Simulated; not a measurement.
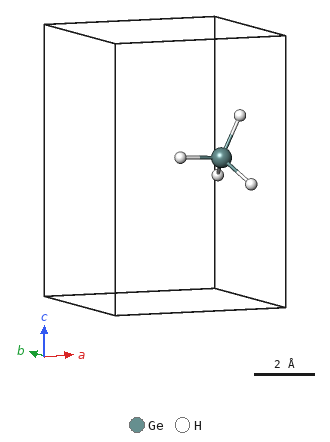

**Figure 1.** The input geometry (ball-and-stick view of the cell of the calculation, with the vacuum cut short, seen slightly off an axis). An atom can appear more than once, as a periodic image. Near neighbours in the periodic cell (some may lie outside the picture): Ge has 4 H at 1.54 to 1.58 Å; H has 1 Ge at 1.54 to 1.58 Å.

Single-point calculation, with input and output: GeH$_{4}$

GeH$_{4}$ (molecule in a box, 5 atoms in the cell), computed with DFT PBE+D3(BJ), scalar-relativistic, plane waves, PAW, no spin polarisation.

The structure derives from an entry of the Crystallography Open Database. It belongs to a series of runs on one base structure; here: the molecular layer at its places in the relaxed adsorbed structure. Figures and captions count atoms from 1; the log counts them from 0 in places.

Input:
```yaml
crystal:
  lattice:
    - [6.2014901205, 0.0, 0.0]
    - [0.0, 6.2014901205, 0.0]
    - [0.0, 0.0, 24.7214157176]
  atoms:
    - { symbol: Ge, position: [-0.0700743566, 0.7368788919, 0.6179162333] }
    - { symbol: H, position: [-0.0034097586, 0.9497831376, 0.5877749912] }
    - { symbol: H, position: [-0.317258726, 0.7211749815, 0.6210889221] }
    - { symbol: H, position: [0.038294553, 0.7360536497, 0.6745890063] }
    - { symbol: H, position: [0.0213776789, 0.5371221832, 0.5857564216] }
basis:
  ecutwfc: 420
kpoints:
  mp_grid: { grid: [3, 3, 1] }
hamiltonian:
  xc: pbe
  dispersion: d3bj
scf:
  occupations: { method: gaussian, width: 0.1 }
output:
  forces: true
  eigenvalues: true
  write_density: true
  volumetric_format: npy
efield:
  axis: 3
  dipole_correction: true
  ramp_width: 0.04
```

Command:
```bash
dft run input.yaml --threads 4 --pin off --max-ram 10240MiB --backend cpu --events-out ev --progress --plain --runs-dir out
```

What the program printed:
```
Engine: dft, x86_64-unknown-linux-gnu
Pseudopotentials: kind: paw
Pseudopotential: Ge, paw, valence charge 14, recommended cutoff 420 eV (normal), Ge.paw
Pseudopotential: H, paw, valence charge 1, recommended cutoff 420 eV (normal), H.paw
Functional definition: PBE
  parameter kappa = 0.804
  parameter beta = 0.06672455060314922
  exchange = pbe_x(kappa = kappa, mu = beta*pi^2/3)
  correlation = pbe_c(beta = beta)
Crystal: 5 atoms, lattice volume = 950.748 Å³
Basis set: ecut = 420 eV, 18647 PW (Γ), exchange–correlation on 90×90×360 points (8 copies of the dense FFT grid, shifted against one another)
Bands: 14, of which v1, the nominal top of the filled ones, is band 9 counted from 1 (8 counted from 0)
Symmetry: 1 space group operations
Space group: P1 (ITA 1), of the structure as read, at distance tolerance 9.8e-5 Å
k-points: 5 of 9 (time reversal used)
Non-local potential: Ge, projectors of the file, l = 0: 2, l = 1: 2, l = 2: 3, l = 3: 1
Non-local potential: H, projectors of the file, l = 0: 2, l = 1: 1
PAW form: soft (Blöchl's): semilocal exchange-correlation on the pseudo side does not see the compensation charge
PAW one-centre angular grid: Ge, 590 points (default); XC on 64 Gauss nodes
PAW one-centre angular grid: H, 110 points (default); XC on 64 Gauss nodes
Initial density: superposition of atomic densities (neutral atoms: chi_scale 0, normalization atom), corrected by the library's trained network
Initial wavefunctions: pseudopotential atomic-orbital guess
Functional: x = pbe(κ = 0.804, μ = 0.2195149727645171), c = pbe(β = 0.06672455060314922)
SCF iter   1: F=—  HF=-4357.954200 eV  |F-HF|=—  |Δ(HF+E_count)|=         —  Δρ=4.06e-4  dr2=1.94e-3  ethr=1.77e-3  p=0.009 e·Å  D=1.63e-3 V/Å  ΔV_dip=-0.04 eV  dr2_dipole=3.71e-7  V_vac-E_F(+/−)=4.86/4.90 eV  ⟨swp⟩=8.6  Hψ=542  notcnv=0
efield: sawtooth ramp at fractional position 0.1102 (placed from the atoms, in the widest stretch of the axis that holds none; the zero of the levels goes with the place), width 0.0400; the density the first Hamiltonian is built on has a dipole p = 0.009 e·Å; the dipole correction subtracts the counter field D = 1.63e-3 V/Å, which shifts the + side's vacuum level by -0.04 eV against the − side's; the planar-averaged density in the ramp window peaks in size at 1.8e-6 e/Å³
preconditioner: auto → Resta (q_TF=auto, 1.409 Å⁻¹)  ε∞=1.1  [insulator: Δε(μ)=6.558 eV  Ē_g=9.637 eV  σ=0.100 eV  W_gap=1.00  n_scr=38 (ndim 8)  ℏωp=3.4 eV  f_vac=0.868  D(μ)=0.00/eV (n_scr^D=0)  ε∞_Penn≈1.1  vacuum switching on, ρ_ref=6.7e-3 e/Å³]
SCF iter   2: F=—  HF=-4357.957806 eV  |F-HF|=—  |Δ(HF+E_count)|=   3.61e-3  Δρ=1.85e-4  dr2=3.07e-4  ethr=1.08e-5  p=0.009 e·Å  D=1.77e-3 V/Å  ΔV_dip=-0.04 eV  dr2_dipole=4.60e-7  V_vac-E_F(+/−)=4.86/4.90 eV  ⟨swp⟩=2.0  Hψ=173  notcnv=0  defer=3
SCF iter   3: F=—  HF=-4357.958902 eV  |F-HF|=—  |Δ(HF+E_count)|=   1.10e-3  Δρ=9.03e-5  dr2=6.29e-5  ethr=1.70e-6  p=0.010 e·Å  D=1.93e-3 V/Å  ΔV_dip=-0.05 eV  dr2_dipole=4.22e-9  V_vac-E_F(+/−)=4.85/4.90 eV  ⟨swp⟩=2.0  Hψ=79  notcnv=0  defer=3
SCF iter   4: F=—  HF=-4357.959479 eV  |F-HF|=—  |Δ(HF+E_count)|=   5.77e-4  Δρ=1.98e-5  dr2=4.24e-6  ethr=3.49e-7  p=0.010 e·Å  D=1.87e-3 V/Å  ΔV_dip=-0.05 eV  dr2_dipole=6.32e-8  V_vac-E_F(+/−)=4.84/4.89 eV  ⟨swp⟩=2.0  Hψ=98  notcnv=0  defer=5
SCF iter   5: F=—  HF=-4357.959477 eV  |F-HF|=—  |Δ(HF+E_count)|=   1.14e-6  Δρ=9.08e-6  dr2=9.98e-7  ethr=2.35e-8  p=0.010 e·Å  D=1.96e-3 V/Å  ΔV_dip=-0.05 eV  dr2_dipole=4.35e-9  V_vac-E_F(+/−)=4.84/4.89 eV  ⟨swp⟩=3.0  Hψ=115  notcnv=0  defer=5
SCF iter   6: F=-4357.959477 eV  HF=-4357.959477 eV  |F-HF|=8.19e-9  |Δ(HF+E_count)|=   1.37e-7  Δρ=2.78e-6  dr2=7.52e-8  ethr=5.56e-10  p=0.010 e·Å  D=1.94e-3 V/Å  ΔV_dip=-0.05 eV  dr2_dipole=1.44e-10  V_vac-E_F(+/−)=4.84/4.89 eV  ⟨swp⟩=13.2  Hψ=441  notcnv=0
SCF 1 converged in 6 iterations: F = -4357.959477 eV  dr2 = 7.52e-8
  greatest PAW one-centre occupation: 0.998 electrons in one spin orbital (limit 2), on the Ge atom at site 0 (counted from 0), in its partial waves of l = 2
SCF converged after 6 iterations
Free energy (F): -4357.959477 eV
Harris-Foulkes:  -4357.959477 eV  (|F-HF|=8.19e-9)
Internal energy: -4357.959477 eV  (E = F + TS)
E sigma→0 (E₀):  -4357.959477 eV
Fermi energy:    -4.482225 eV
Dipole field:    D = 0.001936 V/Å  (p = 0.010172 e·Å, saw-weighted, corrected)
Work function:   Φ+ = 4.8386 eV   Φ− = 4.8865 eV
Levels:          The Fermi level and band energies are counted from a zero that moves with the ramp; work functions are not
--- Per-component energies (eV) ---
  E_band       = -357.534009
  E_kinetic    = 161.877548
  E_local      = -6428.401571  (includes V_loc(G=0)·N_el)
  E_nonlocal   = 426.788901
  E_hartree    = 2954.741150
  E_xc         = -109.154935
  E_vxc        = -107.783521  (∫ρ·V_xc dr)
  E_paw        = -2024.142131  (= ΣΔE_a)
  E_vpaw       = -319.509334  (= ΣTr[D̂ρ^β])
  E_aug_tail   = -0.004538  (compensation charges beyond the density's cutoff)
  E_efield     = 0.000010  (sawtooth field / dipole correction)
  E_vefield    = 0.010696  (∫n·V_field dr)
  E_ewald      = 660.399712
  E_disp       = -0.063623  (pairwise vdW)
  E_smearing   = -0.000000  (= −TS)
  E_closure    = -0.000000  (closes the sum)
  Σ components = -4357.959477   (vs F -4357.959477, Δ=0.00e0)
--- Forces (eV/Å), atoms counted from 1 ---
  atom   1  Ge     0.57699731    -0.06421276    -0.36010615
  atom   2  H     -0.16736247    -0.44321237     0.23832831
  atom   3  H      0.07831619     0.01080434     0.06928677
  atom   4  H     -0.23600148     0.02141743    -0.21022563
  atom   5  H     -0.25192948     0.47520181     0.26279193
  max |Σ_I F_I| component: 7.52e-5 eV/Å
--- Band table (eV; the first three rows and the last of 5) ---
  k-point 0: bands = ["-28.2950", "-28.2932", "-28.2912", "-28.2303", "-28.2252", "-13.7025", "-8.0236", "-7.8601", "-7.7628", "-1.2062", "0.0234", "0.1922", "0.3156", "0.5515"]
  k-point 1: bands = ["-28.2950", "-28.2932", "-28.2912", "-28.2303", "-28.2252", "-13.6941", "-8.0194", "-7.9004", "-7.8010", "-0.7264", "0.0814", "0.3855", "0.6346", "0.7929"]
  k-point 2: bands = ["-28.2949", "-28.2932", "-28.2912", "-28.2303", "-28.2252", "-13.6940", "-8.0986", "-7.8578", "-7.7593", "-0.7539", "0.1305", "0.4708", "0.7141", "0.8876"]
  k-point 4: bands = ["-28.2949", "-28.2932", "-28.2912", "-28.2303", "-28.2252", "-13.6857", "-8.0916", "-7.8936", "-7.8018", "-0.1934", "0.2100", "0.4401", "0.7661", "1.1144"]
```

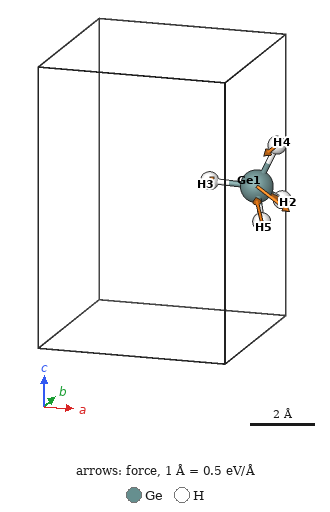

**Figure 2.** Forces on the atoms as orange arrows (ball-and-stick view of the cell of the calculation, with the vacuum cut short, seen slightly off an axis; atoms are numbered from 1 in the order of the input). The largest act on Ge1 (0.68 eV/Å); H5 (0.60 eV/Å); H2 (0.53 eV/Å); H4 (0.32 eV/Å). The geometry is not a stationary point of this energy.

Summary:

| quantity | value |
| --- | --- |
| outcome | converged |
| electrons treated | 18 |
| free energy | −4357.9595 eV |
| Fermi energy | −4.482 eV |
| gap on the k-point mesh | 6.55 eV |
| largest force (length of the vector) | 0.683 eV/Å |
| hardware | 4 threads of AMD EPYC (Zen 3), 32 GiB of memory available, shared host |
| wall time | 2.1 s (CPU time 7.4 s) |
| peak memory | 1 GiB |
